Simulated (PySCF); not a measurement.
# C2H6ClGa: fields and orbitals, part 3 of 3

For C2H6ClGa, the scripts below analyse its density (charges, bond critical points, surface potential), see where an electron leaves and enters and measure its response to a uniform field.

PySCF 2.14.0; Gaussian basis, gas phase. The steps go on from the part before.

### 6 Response to an electric field (B3LYP/def2-svpd)

File input.py:

```python
import numpy as np
from pyscf import gto, scf, dft
from pyscf.scf import atom_ks, atom_hf
from scipy.linalg import block_diag

def solve(mol, dm0=None, hcore=None):
    mf = (dft.UKS if mol.spin else dft.RKS)(mol, xc='b3lyp')
    mf.grids.level = 3
    mf = mf.density_fit(auxbasis='def2-universal-jkfit')
    mf.conv_tol, mf.max_cycle = 1e-8, 80
    if hcore is not None:
        mf.get_hcore = lambda *args: hcore
    mf.kernel(dm0)
    if not mf.converged:
        mf = mf.newton().run(mf.mo_coeff, mf.mo_occ, max_cycle=30)
    assert mf.converged, 'SCF not converged'
    return mf

mol = gto.M(atom='''
C      1.15826     1.85383    -0.00270
Ga     0.29398    -0.00009     0.00438
C      1.15473    -1.85592    -0.00368
Cl    -1.81155     0.00157    -0.00229
H      1.12163     2.27403    -1.01150
H      2.19888     1.82944     0.32278
H      0.59198     2.51816     0.65561
H      0.69841    -2.46828     0.77899
H      0.96163    -2.34628    -0.96184
H      2.23255    -1.81832     0.15739
''', basis='def2-svpd', charge=0, spin=0, verbose=4)
field = np.array([0.004, 0.0, 0.0])  # atomic units
mol.set_common_orig(mol.atom_charges() @ mol.atom_coords() / mol.atom_charges().sum())
mf = solve(mol)
out = dict(dm0=mf.make_rdm1(), d0=mf.dip_moment(unit='AU'), e0=mf.e_tot)
for name, sign in (('p', 1), ('m', -1)):
    h = mf.get_hcore() + sign * np.einsum('x,xij->ij', field, mol.intor('int1e_r'))
    mi = solve(mol, mf.make_rdm1(), h)
    out.update({'dm' + name: mi.make_rdm1(), 'd' + name: mi.dip_moment(unit='AU'), 'e' + name: mi.e_tot})
# spherically averaged free atoms, for the promolecule
atm = atom_ks.get_atm_nrks(mol, xc='b3lyp')
pro = block_diag(*[(atm[a[0]][2] * atm[a[0]][3]) @ atm[a[0]][2].T for a in mol._atom])
np.savez('result.npz', pro=pro, **out)
```

Command:

```bash
> OMP_NUM_THREADS=1 python input.py
```

What it wrote:

```text
[ENV] PYSCF_TMPDIR <dir>
[ENV] PYSCF_MAX_MEMORY 2200
[INPUT] verbose = 4
[INPUT] num. atoms = 10
[INPUT] num. electrons = 66
[INPUT] charge = 0
[INPUT] spin (= nelec alpha-beta = 2S) = 0
[INPUT] symmetry False subgroup None
[INPUT] Mole.unit = angstrom
[INPUT] Symbol           X                Y                Z      unit          X                Y                Z       unit  Magmom
[INPUT]  1 C      1.158260000000   1.853830000000  -0.002700000000 AA    2.188794181039   3.503230981502  -0.005102260536 Bohr   0.0
[INPUT]  2 Ga     0.293980000000  -0.000090000000   0.004380000000 AA    0.555541686100  -0.000170075351   0.008277000426 Bohr   0.0
[INPUT]  3 C      1.154730000000  -1.855920000000  -0.003680000000 AA    2.182123447819  -3.507180509103  -0.006954192138 Bohr   0.0
[INPUT]  4 Cl    -1.811550000000   0.001570000000  -0.002290000000 AA   -3.423333360956   0.002966870016  -0.004327472825 Bohr   0.0
[INPUT]  5 H      1.121630000000   2.274030000000  -1.011500000000 AA    2.119573513096   4.297293899045  -1.911457974998 Bohr   0.0
[INPUT]  6 H      2.198880000000   1.829440000000   0.322780000000 AA    4.155280980784   3.457140561324   0.609965798487 Bohr   0.0
[INPUT]  7 H      0.591980000000   2.518160000000   0.655610000000 AA    1.118680071220   4.758632737835   1.238923344526 Bohr   0.0
[INPUT]  8 H      0.698410000000  -2.468280000000   0.778990000000 AA    1.319803622657  -4.664373198741   1.472077753775 Bohr   0.0
[INPUT]  9 H      0.961630000000  -2.346280000000  -0.961840000000 AA    1.817217333166  -4.433826611545  -1.817614175652 Bohr   0.0
[INPUT] 10 H      2.232550000000  -1.818320000000   0.157390000000 AA    4.218908059398  -3.436126806819   0.297423994745 Bohr   0.0

nuclear repulsion = 340.688618884894
number of shells = 65
number of NR pGTOs = 245
number of NR cGTOs = 153
basis = def2-svpd
ecp = {}

******** <class 'pyscf.df.df_jk.DFRKS'> ********
method = DFRKS
initial guess = minao
damping factor = 0
level_shift factor = 0
DIIS = <class 'pyscf.scf.diis.CDIIS'>
diis_start_cycle = 1
diis_space = 8
diis_damp = 0
SCF conv_tol = 1e-08
SCF conv_tol_grad = None
SCF max_cycles = 80
direct_scf = False
XC library pyscf.dft.libxc version 7.0.0
    S. Lehtola, C. Steigemann, M. J.T. Oliveira, and M. A.L. Marques.,  SoftwareX 7, 1–5 (2018)
XC functionals = b3lyp
    P. J. Stephens, F. J. Devlin, C. F. Chabalowski, and M. J. Frisch.,  J. Phys. Chem. 98, 11623 (1994)
radial grids:
    Treutler-Ahlrichs [JCP 102, 346 (1995); DOI:10.1063/1.469408] (M4) radial grids

becke partition: Becke, JCP 88, 2547 (1988); DOI:10.1063/1.454033
pruning grids: <function nwchem_prune at 0x778b9b05f600>
grids dens level: 3
symmetrized grids: False
atomic radii adjust function: <function treutler_atomic_radii_adjust at 0x778b9b05fba0>
small_rho_cutoff = 0
Set gradient conv threshold to 0.0001
Initial guess from minao.
tot grids = 126872
******** <class 'pyscf.df.df.DF'> ********
auxbasis = def2-universal-jkfit
init E= -2463.97642739949
  HOMO = -0.315511303407944  LUMO = -0.0631079990253802  gap/eV = 6.86824
cycle= 1 E= -2464.4702528461  delta_E= -0.494  |g|= 0.728  |ddm|= 3.75
  HOMO = -0.230597565781014  LUMO = -0.0623967231453504  gap/eV = 4.57698
cycle= 2 E= -2464.38710890759  delta_E= 0.0831  |g|=    1  |ddm|= 1.98
  HOMO = -0.271766272902464  LUMO = -0.043606980704435  gap/eV = 6.20853
cycle= 3 E= -2464.57100288126  delta_E= -0.184  |g|= 0.0409  |ddm|= 1.23
  HOMO = -0.278601026074685  LUMO = -0.0476929510798492  gap/eV = 6.28333
cycle= 4 E= -2464.57126024474  delta_E= -0.000257  |g|= 0.0188  |ddm|= 0.0732
  HOMO = -0.276341241560754  LUMO = -0.0465205674014317  gap/eV = 6.25374
cycle= 5 E= -2464.57133472572  delta_E= -7.45e-05  |g|= 0.00377  |ddm|= 0.0245
  HOMO = -0.276385869555941  LUMO = -0.0464004962073581  gap/eV = 6.25822
cycle= 6 E= -2464.57133864611  delta_E= -3.92e-06  |g|= 0.000488  |ddm|= 0.00574
  HOMO = -0.27639854822947  LUMO = -0.0463947734187395  gap/eV = 6.25872
cycle= 7 E= -2464.57133868639  delta_E= -4.03e-08  |g|= 0.000242  |ddm|= 0.000954
  HOMO = -0.276412061374186  LUMO = -0.0464156818158368  gap/eV = 6.25852
cycle= 8 E= -2464.57133870478  delta_E= -1.84e-08  |g|= 1.75e-05  |ddm|= 0.000364
  HOMO = -0.276410112470274  LUMO = -0.0464133865230609  gap/eV = 6.25853
cycle= 9 E= -2464.57133870489  delta_E= -1.11e-10  |g|= 2.27e-06  |ddm|= 3.73e-05
  HOMO = -0.276410035044061  LUMO = -0.0464134478858464  gap/eV = 6.25853
Extra cycle  E= -2464.57133870489  delta_E= 9.09e-13  |g|= 2.27e-06  |ddm|= 6.52e-06
converged SCF energy = -2464.57133870489
Dipole moment(X, Y, Z, A.U.):  0.90214, -0.00119,  0.00058

******** <class 'pyscf.df.df_jk.DFRKS'> ********
method = DFRKS
initial guess = minao
damping factor = 0
level_shift factor = 0
DIIS = <class 'pyscf.scf.diis.CDIIS'>
diis_start_cycle = 1
diis_space = 8
diis_damp = 0
SCF conv_tol = 1e-08
SCF conv_tol_grad = None
SCF max_cycles = 80
direct_scf = False
XC library pyscf.dft.libxc version 7.0.0
    S. Lehtola, C. Steigemann, M. J.T. Oliveira, and M. A.L. Marques.,  SoftwareX 7, 1–5 (2018)
XC functionals = b3lyp
    P. J. Stephens, F. J. Devlin, C. F. Chabalowski, and M. J. Frisch.,  J. Phys. Chem. 98, 11623 (1994)
radial grids:
    Treutler-Ahlrichs [JCP 102, 346 (1995); DOI:10.1063/1.469408] (M4) radial grids

becke partition: Becke, JCP 88, 2547 (1988); DOI:10.1063/1.454033
pruning grids: <function nwchem_prune at 0x778b9b05f600>
grids dens level: 3
symmetrized grids: False
atomic radii adjust function: <function treutler_atomic_radii_adjust at 0x778b9b05fba0>
small_rho_cutoff = 0
Overwritten attributes  get_hcore  of <class 'pyscf.df.df_jk.DFRKS'>
Set gradient conv threshold to 0.0001
tot grids = 126872
******** <class 'pyscf.df.df.DF'> ********
auxbasis = def2-universal-jkfit
init E= -2464.57494724871
  HOMO = -0.27291054977895  LUMO = -0.0442335217991761  gap/eV = 6.22262
cycle= 1 E= -2464.57536081859  delta_E= -0.000414  |g|= 0.0226  |ddm|= 0.0967
  HOMO = -0.274727739809992  LUMO = -0.04505054767059  gap/eV = 6.24983
cycle= 2 E= -2464.57532373935  delta_E= 3.71e-05  |g|= 0.0269  |ddm|= 0.0748
  HOMO = -0.273545405349848  LUMO = -0.0442716756938051  gap/eV = 6.23886
cycle= 3 E= -2464.57554963934  delta_E= -0.000226  |g|= 0.00348  |ddm|= 0.0389
  HOMO = -0.27383445100425  LUMO = -0.0444358369355231  gap/eV = 6.24225
cycle= 4 E= -2464.57555264409  delta_E= -3e-06  |g|= 0.000648  |ddm|= 0.00534
  HOMO = -0.273785241894243  LUMO = -0.044429950265465  gap/eV = 6.24108
cycle= 5 E= -2464.57555270988  delta_E= -6.58e-08  |g|= 0.000149  |ddm|= 0.000639
  HOMO = -0.273785997743075  LUMO = -0.0444286901178752  gap/eV = 6.24113
cycle= 6 E= -2464.57555271471  delta_E= -4.82e-09  |g|= 1.46e-05  |ddm|= 0.000266
  HOMO = -0.273786621402512  LUMO = -0.0444271717676923  gap/eV = 6.24119
Extra cycle  E= -2464.57555271467  delta_E= 3.18e-11  |g|= 1.81e-05  |ddm|= 4.74e-05
converged SCF energy = -2464.57555271467
Dipole moment(X, Y, Z, A.U.):  1.20490, -0.00104,  0.00027

******** <class 'pyscf.df.df_jk.DFRKS'> ********
method = DFRKS
initial guess = minao
damping factor = 0
level_shift factor = 0
DIIS = <class 'pyscf.scf.diis.CDIIS'>
diis_start_cycle = 1
diis_space = 8
diis_damp = 0
SCF conv_tol = 1e-08
SCF conv_tol_grad = None
SCF max_cycles = 80
direct_scf = False
XC library pyscf.dft.libxc version 7.0.0
    S. Lehtola, C. Steigemann, M. J.T. Oliveira, and M. A.L. Marques.,  SoftwareX 7, 1–5 (2018)
XC functionals = b3lyp
    P. J. Stephens, F. J. Devlin, C. F. Chabalowski, and M. J. Frisch.,  J. Phys. Chem. 98, 11623 (1994)
radial grids:
...
converged SCF energy = -2464.56833585964
Dipole moment(X, Y, Z, A.U.):  0.59918, -0.00135,  0.00076
Spherically averaged atomic KS for {'Ga', 'H', 'C', 'Cl'}

******** <class 'pyscf.scf.atom_ks.AtomSphAverageRKS'> ********
method = AtomSphAverageRKS
initial guess = vsap
damping factor = 0
level_shift factor = 0
diis_start_cycle = 1
diis_space = 12
SCF conv_tol = 1e-09
SCF conv_tol_grad = None
SCF max_cycles = 50
direct_scf = True
direct_scf_tol = 1e-13
XC library pyscf.dft.libxc version 7.0.0
    S. Lehtola, C. Steigemann, M. J.T. Oliveira, and M. A.L. Marques.,  SoftwareX 7, 1–5 (2018)
XC functionals = b3lyp
    P. J. Stephens, F. J. Devlin, C. F. Chabalowski, and M. J. Frisch.,  J. Phys. Chem. 98, 11623 (1994)
radial grids:
    Treutler-Ahlrichs [JCP 102, 346 (1995); DOI:10.1063/1.469408] (M4) radial grids

becke partition: Becke, JCP 88, 2547 (1988); DOI:10.1063/1.454033
pruning grids: <function nwchem_prune at 0x778b9b05f600>
grids dens level: 3
symmetrized grids: False
atomic radii adjust function: <function treutler_atomic_radii_adjust at 0x778b9b05fba0>
User specified grid scheme (100, 434)
small_rho_cutoff = 0
Set gradient conv threshold to 3.16228e-05
tot grids = 24752
init E= 303.011759509495
cycle= 1 E= 302.993377278166  delta_E= -0.0184  |g|=    0  |ddm|= 0.545
cycle= 2 E= 302.988009469106  delta_E= -0.00537  |g|=    0  |ddm|= 0.325
cycle= 3 E= 302.985151119495  delta_E= -0.00286  |g|=    0  |ddm|= 0.158
cycle= 4 E= 302.984939434377  delta_E= -0.000212  |g|=    0  |ddm|= 0.0632
cycle= 5 E= 302.984828956114  delta_E= -0.00011  |g|=    0  |ddm|= 0.0315
cycle= 6 E= 302.98482072351  delta_E= -8.23e-06  |g|=    0  |ddm|= 0.0124
cycle= 7 E= 302.984816451228  delta_E= -4.27e-06  |g|=    0  |ddm|= 0.0062
cycle= 8 E= 302.984816131272  delta_E= -3.2e-07  |g|=    0  |ddm|= 0.00245
cycle= 9 E= 302.984815965425  delta_E= -1.66e-07  |g|=    0  |ddm|= 0.00122
cycle= 10 E= 302.984815952991  delta_E= -1.24e-08  |g|=    0  |ddm|= 0.000482
cycle= 11 E= 302.984815946548  delta_E= -6.44e-09  |g|=    0  |ddm|= 0.000241
cycle= 12 E= 302.984815945868  delta_E= -6.79e-10  |g|=    0  |ddm|= 3.96e-05
Extra cycle  E= 302.984815945815  delta_E= -5.31e-11  |g|=    0  |ddm|= 3.15e-05
Atomic HF for atom  C  converged. SCF energy = 302.984815945815

******** <class 'pyscf.scf.atom_ks.AtomSphAverageRKS'> ********
method = AtomSphAverageRKS
initial guess = vsap
damping factor = 0
level_shift factor = 0
diis_start_cycle = 1
diis_space = 12
SCF conv_tol = 1e-09
SCF conv_tol_grad = None
SCF max_cycles = 50
direct_scf = True
direct_scf_tol = 1e-13
XC library pyscf.dft.libxc version 7.0.0
    S. Lehtola, C. Steigemann, M. J.T. Oliveira, and M. A.L. Marques.,  SoftwareX 7, 1–5 (2018)
XC functionals = b3lyp
    P. J. Stephens, F. J. Devlin, C. F. Chabalowski, and M. J. Frisch.,  J. Phys. Chem. 98, 11623 (1994)
radial grids:
    Treutler-Ahlrichs [JCP 102, 346 (1995); DOI:10.1063/1.469408] (M4) radial grids

becke partition: Becke, JCP 88, 2547 (1988); DOI:10.1063/1.454033
pruning grids: <function nwchem_prune at 0x778b9b05f600>
grids dens level: 3
symmetrized grids: False
atomic radii adjust function: <function treutler_atomic_radii_adjust at 0x778b9b05fba0>
User specified grid scheme (100, 434)
small_rho_cutoff = 0
Set gradient conv threshold to 3.16228e-05
tot grids = 23144
init E= -1583.85344942687
cycle= 1 E= -1583.835242241  delta_E= 0.0182  |g|=    0  |ddm|= 0.677
cycle= 2 E= -1583.77423520632  delta_E= 0.061  |g|=    0  |ddm|= 1.14
cycle= 3 E= -1583.89680555365  delta_E= -0.123  |g|=    0  |ddm|= 0.554
cycle= 4 E= -1583.89557481203  delta_E= 0.00123  |g|=    0  |ddm|= 0.189
cycle= 5 E= -1583.89877224201  delta_E= -0.0032  |g|=    0  |ddm|= 0.103
cycle= 6 E= -1583.89874676173  delta_E= 2.55e-05  |g|=    0  |ddm|= 0.0273
cycle= 7 E= -1583.89880970483  delta_E= -6.29e-05  |g|=    0  |ddm|= 0.0141
cycle= 8 E= -1583.89880917832  delta_E= 5.27e-07  |g|=    0  |ddm|= 0.00391
cycle= 9 E= -1583.89881048705  delta_E= -1.31e-06  |g|=    0  |ddm|= 0.00204
cycle= 10 E= -1583.89881047614  delta_E= 1.09e-08  |g|=    0  |ddm|= 0.000568
cycle= 11 E= -1583.89881050323  delta_E= -2.71e-08  |g|=    0  |ddm|= 0.000294
cycle= 12 E= -1583.898810503  delta_E= 2.29e-10  |g|=    0  |ddm|= 8.2e-05
Extra cycle  E= -1583.89881050262  delta_E= 3.75e-10  |g|=    0  |ddm|= 0.000109
Atomic HF for atom  Ga  converged. SCF energy = -1583.89881050262

******** <class 'pyscf.scf.atom_ks.AtomSphAverageRKS'> ********
method = AtomSphAverageRKS
initial guess = vsap
damping factor = 0
level_shift factor = 0
diis_start_cycle = 1
diis_space = 12
SCF conv_tol = 1e-09
SCF conv_tol_grad = None
SCF max_cycles = 50
direct_scf = True
direct_scf_tol = 1e-13
XC library pyscf.dft.libxc version 7.0.0
    S. Lehtola, C. Steigemann, M. J.T. Oliveira, and M. A.L. Marques.,  SoftwareX 7, 1–5 (2018)
XC functionals = b3lyp
    P. J. Stephens, F. J. Devlin, C. F. Chabalowski, and M. J. Frisch.,  J. Phys. Chem. 98, 11623 (1994)
radial grids:
    Treutler-Ahlrichs [JCP 102, 346 (1995); DOI:10.1063/1.469408] (M4) radial grids

becke partition: Becke, JCP 88, 2547 (1988); DOI:10.1063/1.454033
pruning grids: <function nwchem_prune at 0x778b9b05f600>
grids dens level: 3
symmetrized grids: False
atomic radii adjust function: <function treutler_atomic_radii_adjust at 0x778b9b05fba0>
User specified grid scheme (100, 434)
small_rho_cutoff = 0
Set gradient conv threshold to 3.16228e-05
tot grids = 23744
init E= -119.278917451825
cycle= 1 E= -119.280819104493  delta_E= -0.0019  |g|=    0  |ddm|= 0.189
cycle= 2 E= -119.281209224615  delta_E= -0.00039  |g|=    0  |ddm|= 0.123
cycle= 3 E= -119.281626437927  delta_E= -0.000417  |g|=    0  |ddm|= 0.0606
cycle= 4 E= -119.281634103715  delta_E= -7.67e-06  |g|=    0  |ddm|= 0.0169
cycle= 5 E= -119.281642259294  delta_E= -8.16e-06  |g|=    0  |ddm|= 0.00848
cycle= 6 E= -119.281642405528  delta_E= -1.46e-07  |g|=    0  |ddm|= 0.00234
cycle= 7 E= -119.281642560761  delta_E= -1.55e-07  |g|=    0  |ddm|= 0.00117
cycle= 8 E= -119.281642563547  delta_E= -2.79e-09  |g|=    0  |ddm|= 0.000323
cycle= 9 E= -119.281642566504  delta_E= -2.96e-09  |g|=    0  |ddm|= 0.000162
cycle= 10 E= -119.281642566589  delta_E= -8.56e-11  |g|=    0  |ddm|= 1.32e-05
Extra cycle  E= -119.281642566602  delta_E= -1.3e-11  |g|=    0  |ddm|= 2.19e-05
Atomic HF for atom  Cl  converged. SCF energy = -119.281642566602

******** <class 'pyscf.scf.atom_ks.AtomSphAverageRKS'> ********
method = AtomSphAverageRKS
initial guess = vsap
damping factor = 0
level_shift factor = 0
diis_start_cycle = 1
diis_space = 12
SCF conv_tol = 1e-09
SCF conv_tol_grad = None
SCF max_cycles = 50
direct_scf = True
direct_scf_tol = 1e-13
XC library pyscf.dft.libxc version 7.0.0
    S. Lehtola, C. Steigemann, M. J.T. Oliveira, and M. A.L. Marques.,  SoftwareX 7, 1–5 (2018)
XC functionals = b3lyp
    P. J. Stephens, F. J. Devlin, C. F. Chabalowski, and M. J. Frisch.,  J. Phys. Chem. 98, 11623 (1994)
radial grids:
    Treutler-Ahlrichs [JCP 102, 346 (1995); DOI:10.1063/1.469408] (M4) radial grids

becke partition: Becke, JCP 88, 2547 (1988); DOI:10.1063/1.454033
pruning grids: <function nwchem_prune at 0x778b9b05f600>
grids dens level: 3
symmetrized grids: False
atomic radii adjust function: <function treutler_atomic_radii_adjust at 0x778b9b05fba0>
User specified grid scheme (100, 434)
small_rho_cutoff = 0
Set gradient conv threshold to 3.16228e-05
tot grids = 26240
init E= 340.251357979921
cycle= 1 E= 340.242874994074  delta_E= -0.00848  |g|=    0  |ddm|= 0.231
cycle= 2 E= 340.242788699691  delta_E= -8.63e-05  |g|=    0  |ddm|= 0.0232
cycle= 3 E= 340.242787582395  delta_E= -1.12e-06  |g|=    0  |ddm|= 0.00264
cycle= 4 E= 340.242787568201  delta_E= -1.42e-08  |g|=    0  |ddm|= 0.000298
cycle= 5 E= 340.24278756802  delta_E= -1.81e-10  |g|=    0  |ddm|= 3.36e-05
Extra cycle  E= 340.242787568018  delta_E= -2.33e-12  |g|=    0  |ddm|= 3.79e-06
Atomic HF for atom  H  converged. SCF energy = 340.242787568018
```

Wall time 40 s (1 thread of Intel Xeon Platinum 8259CL at 2.50GHz (Skylake/Cascade Lake), shared host); peak memory 0.74 GiB.

### 7 Post-processing

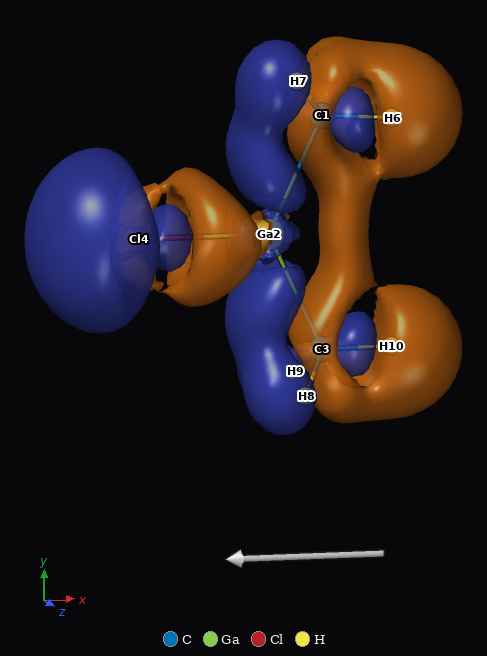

Change of the electron density in a uniform field of 0.21 V/Å along −x (arrow), surfaces at ±0.001 e/Å³ (orange: gain, blue: loss).

**How large is the response?**

The induced dipole is 0.77 D (along the field); α along this axis, from the fields in both directions, is 76 bohr³ (11.2 Å³).

### 8 Summary of results

This closing draws on all 3 parts.

```
                                        quantity            value
                 dipole moment (B3LYP/def2-svpd)           2.29 D
                    HOMO, LUMO (B3LYP/def2-svpd)  -7.52, -1.26 eV
    vertical ionisation energy (B3LYP/def2-svpd)          9.64 eV
polarisability along the field (B3LYP/def2-svpd)       75.7 bohr³
```

**Reading.** At B3LYP/def2-svpd: The highest Hirshfeld charge is on Ga2 (+0.48 e), the lowest on Cl4 (−0.24 e). The ionisation energy from two SCF runs, 9.64 eV, lies 2.1 eV above −ε(HOMO) = 7.52 eV of the same level, B3LYP/def2-svpd, since self-interaction lifts this functional's HOMO. All values hold at the given geometry, in the gas phase.
